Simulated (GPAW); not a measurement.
# Local fields in the response of KI

KI (space group Fm3̄m, No. 225); a = 7.066 Å. The response was computed with LDA in GPAW, in the random-phase approximation with local fields, on a mesh of 12 × 12 × 12 k-points, with Lorentzian lines of 0.20 eV full width, widened afterwards by a Gaussian of 0.31 eV to dampen the ripples of the k-mesh.

An outer field makes the electrons answer unevenly within the cell, and that unevenness acts back on them. Leaving it out gives the dashed curve.

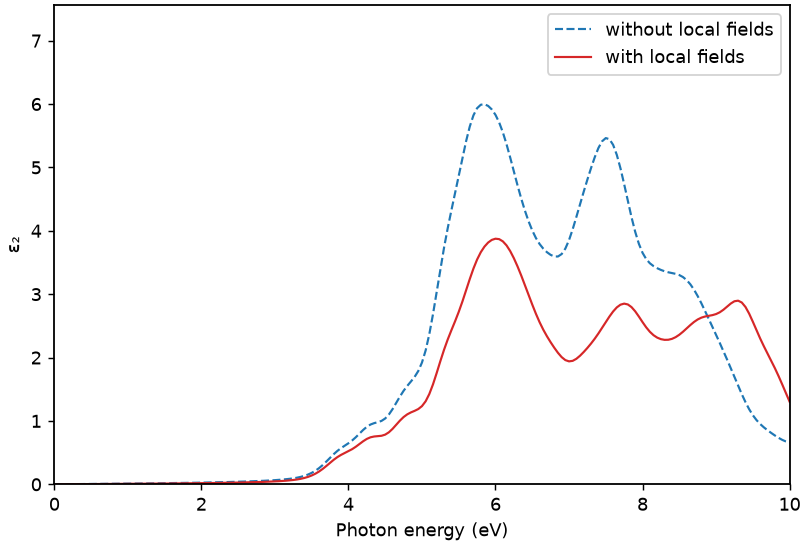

Local fields take the electrons' dielectric constant ε∞ from 3.35 to 2.73, a change of −18.6 %. Over the range shown they shrink the area under ε₂ by 28 %. The tallest peak of ε₂ stays near 6.0 eV while its height goes from 6.00 to 3.88.

Weak waves in the curves can still stem from the k-mesh. The attraction between electron and hole is left out; it would move strength to lower energies. The gap of LDA is as a rule too small: direct transitions that show just above it here may need more energy in the real crystal. Spin–orbit coupling, sizeable for I, isn't included.

Measured cost of this study's runs, whether or not they are used above (GPAW, LDA, KI, 2 atoms, cutoff 450 eV), all on 1 thread of Intel Xeon Platinum 8375C at 2.90GHz (Ice Lake), shared host:

| run | k-mesh | local-field cutoff | wall time |
| --- | --- | --- | --- |
| SCF | 6×6×6 | – | 4.5 s |
| states at fixed density | 12×12×12 | – | 1.8 min |
| dielectric function | 12×12×12 | 120 eV | 41 s |

Each time is that of one step. Some steps read the files of earlier runs, which need not all be listed here.
